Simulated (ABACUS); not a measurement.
**Band-structure run, with input and output: Hf (part 1 of 2)**

- system: Hf (P6₃/mmc, 2 atoms in the cell)
- method: Kohn-Sham DFT of a periodic cell, PBE, spin-orbit coupling, PseudoDojo NC FR 0.4 PBE standard, no spin polarisation (ABACUS 3.10.1)

The structure derives from an entry of the Crystallography Open Database. It belongs to a series of runs on one base structure; here: bands on the converged density.

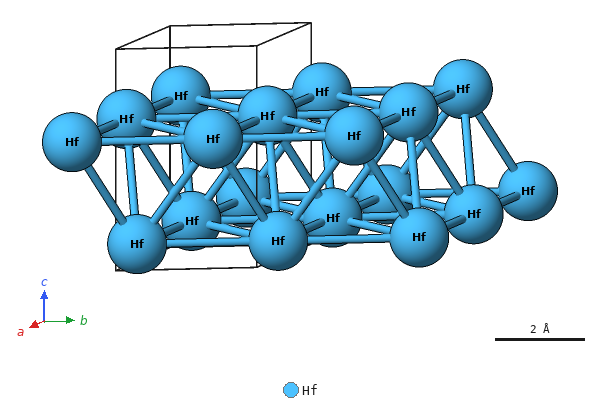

Fig. 1: The structure (ball-and-stick view of the cell of the calculation, repeated 3 × 3 × 1, seen slightly off an axis). Near neighbours in the crystal (not all of them lie inside the picture): Hf has 12 Hf at 3.13 to 3.20 Å.

## Input file
```
INPUT_PARAMETERS
suffix              Hf
calculation         nscf
basis_type          lcao
pseudo_dir          ./
orbital_dir         ./
symmetry            -1
dft_functional      pbe
ecutwfc             100.0
pseudo_rcut         10
nspin               4
nbands              44
ks_solver           genelpa
smearing_method     fd
smearing_sigma      0.00367493
scf_thr             1e-07
scf_nmax            100
mixing_type         broyden
mixing_beta         0.4
noncolin            0
lspinorb            1
init_chg            file
out_band            1
```

## File STRU
```
ATOMIC_SPECIES
Hf 178.4900 Hf.upf

NUMERICAL_ORBITAL
Hf_confined-atom_8au_3s2p2d1f.orb

LATTICE_CONSTANT
1.8897261246

LATTICE_VECTORS
3.1967000000 0.0000000000 0.0000000000
-1.5983500000 2.7684234083 0.0000000000
0.0000000000 0.0000000000 5.0578000000

ATOMIC_POSITIONS
Direct

Hf
0.0
2
0.6666666667 0.3333333333 0.7500000000 1 1 1
0.3333333333 0.6666666667 0.2500000000 1 1 1
```

## File KPT
```
K_POINTS
12
Line
0.00000000 0.00000000 0.00000000 10 // G
0.50000000 0.00000000 0.00000000 10 // M
0.33333333 0.33333333 0.00000000 10 // K
0.00000000 0.00000000 0.00000000 10 // G
0.00000000 0.00000000 0.50000000 10 // A
0.50000000 0.00000000 0.50000000 10 // L
0.33333333 0.33333333 0.50000000 10 // H
0.00000000 0.00000000 0.50000000 1 // A
0.50000000 0.00000000 0.50000000 10 // L
0.50000000 0.00000000 0.00000000 1 // M
0.33333333 0.33333333 0.00000000 10 // K
0.33333333 0.33333333 0.50000000 1 // H
```

Launched with:
```bash
OMP_NUM_THREADS=1 mpirun -np 4 abacus > log
```

## Output
```
ABACUS v3.10.1

               Atomic-orbital Based Ab-initio Computation at UStc

 ------------------------------------------------------------------------------------

 READING GENERAL INFORMATION
                           global_out_dir = OUT.Hf/
                           global_in_card = INPUT
                               pseudo_dir = ./
                              orbital_dir = ./
                                    DSIZE = 4
                                    GSIZE = 1

 READING UNITCELL INFORMATION
                                    ntype = 1
                  lattice constant (Bohr) = 1.88973
              lattice constant (Angstrom) = 1

 READING ATOM TYPE 1
                               atom label = Hf
                      L=0, number of zeta = 3
                      L=1, number of zeta = 2
                      L=2, number of zeta = 2
                      L=3, number of zeta = 1
             number of atom for this type = 2
               magnetization of element 1 = [ 0, 0, 0 ]

                        TOTAL ATOM NUMBER = 2
DIRECT COORDINATES
    atom                   x                   y                   z     mag                  vx                  vy                  vz
taud_Hf1            0.6666666667        0.3333333333        0.7500000000  0.0000        0.0000000000        0.0000000000        0.0000000000
taud_Hf2            0.3333333333        0.6666666667        0.2500000000  0.0000        0.0000000000        0.0000000000        0.0000000000

                          Volume (Bohr^3) = 302.06
                             Volume (A^3) = 44.7606

 Lattice vectors: (Cartesian coordinate: in unit of a_0)
              +3.1967                  +0                  +0
             -1.59835            +2.76842                  +0
                   +0                  +0             +5.0578
 Reciprocal vectors: (Cartesian coordinate: in unit of 2 pi/a_0)
            +0.312823           +0.180608                  -0
                   -0           +0.361216                  -0
                   +0                  -0           +0.197714
 The esolver type has been set to : ksdft_lcao

                PAO radial cut off (Bohr) = 10

 Read in pseudopotential file is Hf.upf
                     pseudopotential type = NC
          exchange-correlation functional = PBE
                 nonlocal core correction = 1
                        valence electrons = 12
                                     lmax = 3
                           number of zeta = 6
                     number of projectors = 14
                           L of projector = 0
                           L of projector = 0
                           L of projector = 1
                           L of projector = 1
                           L of projector = 1
                           L of projector = 1
                           L of projector = 2
                           L of projector = 2
                           L of projector = 2
                           L of projector = 2
                           L of projector = 3
                           L of projector = 3
                           L of projector = 3
                           L of projector = 3
     initial pseudo atomic orbital number = 40

 SETUP THE ELECTRONS NUMBER
            electron number of element Hf = 12
      total electron number of element Hf = 24
            AUTOSET number of electrons:  = 24
                           occupied bands = 24
                                   NLOCAL = 104
                                   NBANDS = 44
                                   NBANDS = 44
                                   NLOCAL = 104

%%%%%%%%%%%%%%%%%%%%%%%%%%%%%%%%%%%%%%%%%%%%%%%%%%%%%%%%%%%%%%%%%%%%%%%%%%%%%%%%%%%%%%%%%%%%%%%%%%%%%%%%%%
 Warning: the number of valence electrons in pseudopotential > 4 for Hf: [Xe] 4f14 5d2 6s2
 Pseudopotentials with additional electrons can yield (more) accurate outcomes, but may be less efficient.
 If you're confident that your chosen pseudopotential is appropriate, you can safely ignore this warning.
%%%%%%%%%%%%%%%%%%%%%%%%%%%%%%%%%%%%%%%%%%%%%%%%%%%%%%%%%%%%%%%%%%%%%%%%%%%%%%%%%%%%%%%%%%%%%%%%%%%%%%%%%%

 SETUP THE PLANE WAVE BASIS
 energy cutoff for charge/potential (unit:Ry) = 400
            fft grid for charge/potential = [ 40, 40, 64 ]
                        fft grid division = [ 5, 5, 4 ]
        big fft grid for charge/potential = [ 8, 8, 16 ]
                                     nbxx = 256
                                     nrxx = 25600

 SETUP PLANE WAVES FOR CHARGE/POTENTIAL
                    number of plane waves = 40747
                         number of sticks = 1015

 PARALLEL PW FOR CHARGE/POTENTIAL
     PROC   COLUMNS(POT)             PW
        1            254          10188
        2            254          10186
        3            254          10188
        4            253          10185
 --------------- sum -------------------
        4           1015          40747
                            number of |g| = 1787
                                  max |g| = 36.1813
                                  min |g| = 0.130477

----------- Double Check Mixing Parameters Begin ------------
mixing_type: broyden
mixing_beta: 0.4
mixing_gg0: 1
mixing_gg0_min: 0.1
mixing_beta_mag: 1.6
mixing_gg0_mag: 0
mixing_ndim: 8
----------- Double Check Mixing Parameters End ------------

 SETUP K-POINTS
                                    nspin = 4
                                   nkstot = 93
K-POINTS DIRECT COORDINATES
 KPOINTS    DIRECT_X    DIRECT_Y    DIRECT_Z  WEIGHT
       1  0.00000000  0.00000000  0.00000000  1.0000
       2  0.05000000  0.00000000  0.00000000  1.0000
       3  0.10000000  0.00000000  0.00000000  1.0000
       4  0.15000000  0.00000000  0.00000000  1.0000
       5  0.20000000  0.00000000  0.00000000  1.0000
       6  0.25000000  0.00000000  0.00000000  1.0000
       7  0.30000000  0.00000000  0.00000000  1.0000
       8  0.35000000  0.00000000  0.00000000  1.0000
       9  0.40000000  0.00000000  0.00000000  1.0000
      10  0.45000000  0.00000000  0.00000000  1.0000
      11  0.50000000  0.00000000  0.00000000  1.0000
      12  0.48333333  0.03333333  0.00000000  1.0000
      13  0.46666667  0.06666667  0.00000000  1.0000
      14  0.45000000  0.10000000  0.00000000  1.0000
      15  0.43333333  0.13333333  0.00000000  1.0000
      16  0.41666666  0.16666666  0.00000000  1.0000
      17  0.40000000  0.20000000  0.00000000  1.0000
      18  0.38333333  0.23333333  0.00000000  1.0000
      19  0.36666666  0.26666666  0.00000000  1.0000
      20  0.35000000  0.30000000  0.00000000  1.0000
      21  0.33333333  0.33333333  0.00000000  1.0000
      22  0.30000000  0.30000000  0.00000000  1.0000
      23  0.26666666  0.26666666  0.00000000  1.0000
      24  0.23333333  0.23333333  0.00000000  1.0000
      25  0.20000000  0.20000000  0.00000000  1.0000
      26  0.16666666  0.16666666  0.00000000  1.0000
      27  0.13333333  0.13333333  0.00000000  1.0000
      28  0.10000000  0.10000000  0.00000000  1.0000
      29  0.06666667  0.06666667  0.00000000  1.0000
      30  0.03333333  0.03333333  0.00000000  1.0000
[... 63 further k points ...]

           k-point number in this process = 93
       minimum distributed K point number = 93

[... K-POINTS CARTESIAN COORDINATES: 93 rows ...]

[... K-POINTS DIRECT COORDINATES: 93 rows ...]

 SETUP PLANE WAVES FOR WAVE FUNCTIONS
     energy cutoff for wavefunc (unit:Ry) = 100
              fft grid for wave functions = [ 40, 40, 64 ]
                    number of plane waves = 6399
                         number of sticks = 295

 PARALLEL PW FOR WAVE FUNCTIONS
     PROC   COLUMNS(POT)             PW
        1             74           1602
        2             73           1597
        3             74           1600
        4             74           1600
 --------------- sum -------------------
        4            295           6399

 SET NONLOCAL PSEUDOPOTENTIAL PROJECTORS
 max number of nonlocal projetors among all species is 14

 -------------------------------------------
 NONSELF-CONSISTENT
 -------------------------------------------

 SETUP SEARCHING RADIUS FOR PROGRAM TO SEARCH ADJACENT ATOMS
                  longest orb rcut (Bohr) = 8
   longest nonlocal projector rcut (Bohr) = 2.46
                     search radius (Bohr) = 20.9
              searching radius is (Bohr)) = 20.9
         searching radius unit is (Bohr)) = 1.89
                         PeriodicBoundary = 1
                        Radius(unit:lat0) = 11.1
                                   glayer = [ 5, 5, 4 ]
                             glayer_minus = [ 4, 4, 3 ]

Find the coordinate range of the input atom(unit:lat0).
                                  min_tau = [ -19.2, -10.2, -13.9 ]
                                  max_tau = [ 20.8, 12.9, 19 ]
                                BoxNumber = [ 9, 9, 7 ]

 SETUP EXTENDED REAL SPACE GRID FOR GRID INTEGRATION
                          real space grid = [ 40, 40, 64 ]
                 big cell numbers in grid = [ 8, 8, 16 ]
             meshcell numbers in big cell = [ 5, 5, 4 ]
                        extended fft grid = [ 13, 13, 14 ]
                dimension of extened grid = [ 35, 35, 45 ]
                            UnitCellTotal = 75
              Atom number in sub-FFT-grid = 2
    Local orbitals number in sub-FFT-grid = 104
                                ParaV.nnr = 258232

                                 init_chg = file
 try to read charge from file
 Read in the charge density: OUT.Hf//Hf-CHARGE-DENSITY.restart

 LCAO ALGORITHM --------------- ION=   1  ELEC=   1--------------------------------
[... levels at 93 k points of this process ...]

total magnetism (Bohr mag/cell)	4.69784e-13	-1.47509e-13	-4.12322e-13
       absolute magnetism (Bohr mag/cell) = 1.48277e-12

 Density error is 0.00000000000
----------------------------------------------------------
     Energy           Rydberg                 eV
----------------------------------------------------------
 E_KohnSham     -225.9535100315      -3074.2552195291
 E_KS(sigma->0) -225.9527797222      -3074.2452831610
 E_Harris       -225.9535100315      -3074.2552195291
 E_band         -20.8839615356       -284.1408736976
 E_one_elec     -40.9027862030       -556.5109564372
 E_Hartree      28.2368647515        384.1822542763
 E_xc           -57.1167615399       -777.1134082505
 E_Ewald        -156.1693664214      -2124.7932363815
 E_entropy(-TS) -0.0014606186        -0.0198727362
 E_descf        0.0000000000         0.0000000000
 E_exx          0.0000000000         0.0000000000
 E_Fermi        1.0812409402         14.7110376980
----------------------------------------------------------

 charge density convergence is achieved
 final etot is -3074.2552195 eV
 EFERMI = 14.711037698 eV
```
